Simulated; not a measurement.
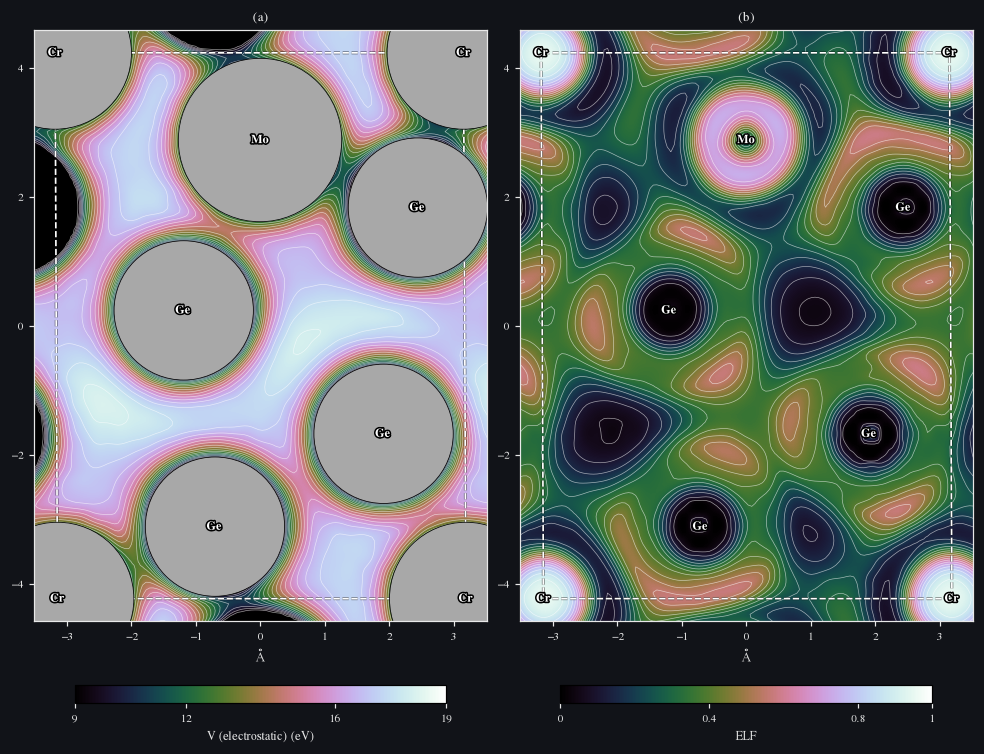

Figure 1: CrGe₄Mo. (a) electrostatic potential (local pseudopotential plus Hartree) felt by an electron; (b) electron localisation function on the (010) plane of the conventional cell. Grey discs cover the atomic cores in the potential map.

Space group P2₁/m; a structure generated by program, which may or may not match a known phase; computed without spin polarisation.

Theory: DFT PBE, scalar-relativistic, plane waves, PAW.

In a PAW calculation such maps are meaningful between the atoms, not at the nuclei.

```
Cr Ge Mo
1.0
     6.33320    0.00000    0.00059
     0.00000    3.43302    0.00000
    -0.03809    0.00000    8.46353
Cr Ge Mo
2 8 2
Direct
  0.24838 0.75000 0.16866
  0.75162 0.25000 0.83134
  0.44814 0.75000 0.86669
  0.55186 0.25000 0.13331
  0.93615 0.75000 0.64055
  0.06385 0.25000 0.35945
  0.13805 0.25000 0.96323
  0.86195 0.75000 0.03677
  0.63833 0.25000 0.54780
  0.36167 0.75000 0.45220
  0.74746 0.75000 0.32842
  0.25254 0.25000 0.67158
```

What does the map show?

Answer.
- The plane passes through Cr, Ge and Mo nuclei.
- Cr–Ge (2.50 Å): the ELF is about 0.50 at the midpoint.
- The features right at Cr and Mo lie inside the PAW spheres, where the map follows smoothed inner orbitals and isn't to be read closely.
- Outside the cores the potential energy rises away from the atoms and is highest about 1.9 Å from the nearest atoms; its zero is arbitrary.

The PBE cell relaxation behind this (12 atoms in its input) took 4.9 min of wall time on 4 threads of AMD EPYC (Zen 3), with a peak memory of 2.1 GiB. Launch command: `dft run input.yaml --threads 4 --pin off --max-ram 8192MiB --backend cpu --events-out ev --progress --plain --runs-dir out`. The host was shared, and the program was a development build.
